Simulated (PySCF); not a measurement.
# AsH3 (arsine) at PBE0/cc-pVTZ

What is the vertical singlet–triplet gap of AsH3 (arsine) at PBE0/cc-pVTZ? 

The results are computed with PySCF 2.14.0.

1 further run of the same task is left out (set aside as unsound or not needed). Runs told in other sessions of the task aren't counted.

**Experimental background.**

From NIST CCCBDB, for the gas: dipole moment 0.2 D.

The runs below are set against these values where they give the same quantity.

## 1. The structure to begin with

AsH3: 4 atoms, total charge 0, spin state singlet. SMILES: `[AsH3]`. The coordinates come from a PBE0-D4/def2-TZVP relaxation.

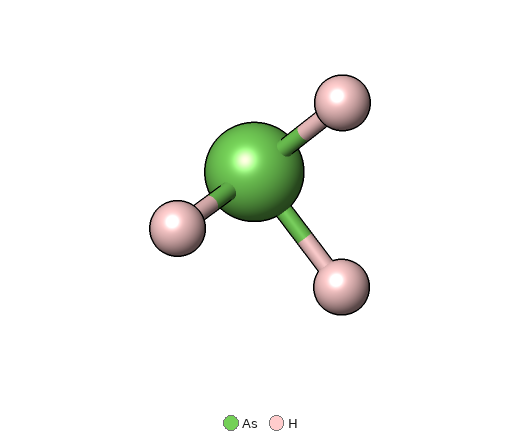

Viewed from a chosen angle; arsenic green, hydrogen pink.

## 2. A single-point energy at PBE0/cc-pVTZ

Contents of run.py:

```python
from pyscf import gto, dft

system = gto.Mole()
system.atom = 'As -0.215800 0.487600 -0.346000; H 0.349900 0.630300 1.059400; H -1.068000 -0.705500 0.061100; H 0.933900 -0.412500 -0.774500'
system.basis = 'cc-pvtz'
system.max_memory = 1860
system.verbose = 3
system.build()

mf = dft.RKS(system, xc='pbe0')
mf.grids.level = 5
mf.conv_tol = 1e-10
mf.kernel()
if not mf.converged:
    mf = mf.newton().run(mf.mo_coeff, mf.mo_occ)

e_final = mf.e_tot
print('Final energy', e_final)
```

The run is started by

```console
$ OMP_NUM_THREADS=1 python run.py
```

The log of the run:

```text
converged SCF energy = -2237.42693883723
Final energy -2237.4269388372336
```

Run time: 6.6 s. Hardware: 1 thread of Arm Neoverse V2, shared host; peak memory 0.4 GiB.

## 3. The triplet at the same level

Contents of start.xyz:

```xyz
4
AsH3
As    -0.215800     0.487600    -0.346000
H      0.349900     0.630300     1.059400
H     -1.068000    -0.705500     0.061100
H      0.933900    -0.412500    -0.774500
```

Contents of job.py:

```python
from pyscf import gto, dft

mol = gto.M(
    atom='start.xyz',
    verbose=4,
    basis='cc-pvtz',
    spin=2,
    max_memory=1860,
    charge=0,
)

mf = dft.UKS(mol, xc='pbe0')
mf.grids.level = 5
mf.conv_tol = 1e-10
mf.kernel()
if not mf.converged:
    mf = mf.newton().run(mf.mo_coeff, mf.mo_occ)

etot = mf.e_tot
print('Final energy', etot)
```

The run is started by

```console
$ OMP_NUM_THREADS=1 python job.py
```

The log of the run:

```text
PySCF version 2.14.0

[INPUT] num. atoms = 4
[INPUT] num. electrons = 36
[INPUT] charge = 0
[INPUT] spin (= nelec alpha-beta = 2S) = 2
[INPUT] symmetry False subgroup None
[INPUT] Mole.unit = angstrom
[INPUT] Symbol           X                Y                Z      unit          X                Y                Z       unit  Magmom
[INPUT]  1 As    -0.215800000000   0.487600000000  -0.346000000000 AA   -0.407802897681   0.921430458338  -0.653845239100 Bohr   0.0
[INPUT]  2 H      0.349900000000   0.630300000000   1.059400000000 AA    0.661215170985   1.191094376313   2.001975856364 Bohr   0.0
[INPUT]  3 H     -1.068000000000  -0.705500000000   0.061100000000 AA   -2.018227501035  -1.333201780881   0.115462266211 Bohr   0.0
[INPUT]  4 H      0.933900000000  -0.412500000000  -0.774500000000 AA    1.764815227731  -0.779512026383  -1.463592883476 Bohr   0.0

nuclear repulsion = 35.1531779532257
number of shells = 28
number of NR pGTOs = 159
number of NR cGTOs = 85
basis = cc-pvtz
ecp = {}

******** <class 'pyscf.dft.uks.UKS'> ********
method = UKS
initial guess = minao
damping factor = 0
level_shift factor = 0
DIIS = <class 'pyscf.scf.diis.CDIIS'>
diis_start_cycle = 1
diis_space = 8
diis_damp = 0
SCF conv_tol = 1e-10
SCF conv_tol_grad = None
SCF max_cycles = 50
direct_scf = True
direct_scf_tol = 1e-13
number electrons alpha = 19  beta = 17
XC library pyscf.dft.libxc version 7.0.0
    S. Lehtola, C. Steigemann, M. J.T. Oliveira, and M. A.L. Marques.,  SoftwareX 7, 1–5 (2018)
XC functionals = pbe0
radial grids:
    Treutler-Ahlrichs [JCP 102, 346 (1995); DOI:10.1063/1.469408] (M4) radial grids

becke partition: Becke, JCP 88, 2547 (1988); DOI:10.1063/1.454033
pruning grids: <function nwchem_prune>
grids dens level: 5
symmetrized grids: False
atomic radii adjust function: <function treutler_atomic_radii_adjust>
small_rho_cutoff = 0
Set gradient conv threshold to 1e-05
tot grids = 115360
init E= -2236.54740753982

[... the frontier-level lines of each cycle are left out ...]



cycle= 1 E= -2237.19710555024  delta_E= -0.65  |g|= 0.206  |ddm|= 2.87


cycle= 2 E= -2237.20424044622  delta_E= -0.00713  |g|= 0.167  |ddm|= 0.548


cycle= 3 E= -2237.21078715951  delta_E= -0.00655  |g|= 0.0155  |ddm|= 0.165


cycle= 4 E= -2237.21101213671  delta_E= -0.000225  |g|= 0.00566  |ddm|= 0.0931


cycle= 5 E= -2237.2110646873  delta_E= -5.26e-05  |g|= 0.0021  |ddm|= 0.0242


cycle= 6 E= -2237.21107827009  delta_E= -1.36e-05  |g|= 0.00104  |ddm|= 0.0298


cycle= 7 E= -2237.211084714  delta_E= -6.44e-06  |g|= 0.00039  |ddm|= 0.0285


cycle= 8 E= -2237.21108634115  delta_E= -1.63e-06  |g|= 0.000183  |ddm|= 0.02


cycle= 9 E= -2237.21108675183  delta_E= -4.11e-07  |g|= 0.000122  |ddm|= 0.00854


cycle= 10 E= -2237.21108702203  delta_E= -2.7e-07  |g|= 0.000104  |ddm|= 0.00668


cycle= 11 E= -2237.21108720164  delta_E= -1.8e-07  |g|= 0.000103  |ddm|= 0.00409


cycle= 12 E= -2237.21108732068  delta_E= -1.19e-07  |g|= 0.000102  |ddm|= 0.00258


cycle= 13 E= -2237.21108754135  delta_E= -2.21e-07  |g|= 0.000102  |ddm|= 0.00479


cycle= 14 E= -2237.21108886668  delta_E= -1.33e-06  |g|= 9.9e-05  |ddm|= 0.0293


cycle= 15 E= -2237.21109298206  delta_E= -4.12e-06  |g|= 0.000124  |ddm|= 0.0993


cycle= 16 E= -2237.21109256823  delta_E= 4.14e-07  |g|= 0.000107  |ddm|= 0.0108


cycle= 17 E= -2237.21109348496  delta_E= -9.17e-07  |g|= 0.000108  |ddm|= 0.0239


cycle= 18 E= -2237.21109336734  delta_E= 1.18e-07  |g|= 9.51e-05  |ddm|= 0.00352


cycle= 19 E= -2237.21110026834  delta_E= -6.9e-06  |g|= 0.000657  |ddm|= 0.269


cycle= 20 E= -2237.21109961513  delta_E= 6.53e-07  |g|= 0.000253  |ddm|= 0.0595


cycle= 21 E= -2237.21110119035  delta_E= -1.58e-06  |g|= 0.00076  |ddm|= 0.14


cycle= 22 E= -2237.21110059039  delta_E= 6e-07  |g|= 8.79e-05  |ddm|= 0.0971


cycle= 23 E= -2237.21110145751  delta_E= -8.67e-07  |g|= 0.000123  |ddm|= 0.0547


cycle= 24 E= -2237.21110236573  delta_E= -9.08e-07  |g|= 0.000324  |ddm|= 0.131


cycle= 25 E= -2237.2111023486  delta_E= 1.71e-08  |g|= 1.68e-05  |ddm|= 0.0402


cycle= 26 E= -2237.21110246917  delta_E= -1.21e-07  |g|= 6.35e-05  |ddm|= 0.0299


cycle= 27 E= -2237.21110251668  delta_E= -4.75e-08  |g|= 3.74e-05  |ddm|= 0.0291


cycle= 28 E= -2237.2111025182  delta_E= -1.52e-09  |g|= 3.53e-06  |ddm|= 0.0052


cycle= 29 E= -2237.21110251852  delta_E= -3.16e-10  |g|= 5.19e-06  |ddm|= 0.00331


cycle= 30 E= -2237.21110251848  delta_E= 3.64e-11  |g|= 2.04e-06  |ddm|= 0.00172


Extra cycle  E= -2237.21110251848  delta_E= -4.55e-13  |g|= 7.8e-07  |ddm|= 1.01e-05
converged SCF energy = -2237.21110251848  <S^2> = 2.0064935  2S+1 = 3.0043259
Final energy -2237.2111025184813
```

It took 31 s on 1 thread of Arm Neoverse V2, shared host; peak memory 0.42 GiB.

## 4. Outcome

Level: PBE0/cc-pVTZ.

```
                                        quantity           value
                           singlet: total energy  -2237.42694 Eh
                          singlet: dipole moment          0.38 D
                            singlet: HOMO energy        -7.83 eV
                            singlet: LUMO energy         0.57 eV
                          singlet: HOMO–LUMO gap         8.40 eV
                           triplet: total energy  -2237.21110 Eh
                          triplet: dipole moment          0.13 D
     triplet: HOMO energy (highest over α and β)        -2.30 eV
                                   triplet: ⟨S²⟩           2.006
vertical energy of the triplet above the singlet        5.873 eV
```

In words: At this shape the triplet lies 5.87 eV (135 kcal/mol) above the singlet. At PBE0/cc-pVTZ: The measured dipole moment is 0.20 D (NIST CCCBDB); the computed value is 0.18 D (92 %) too high. Mulliken charges (triplet) run from -0.05 on H4 to +0.06 on As1; they depend strongly on the basis.
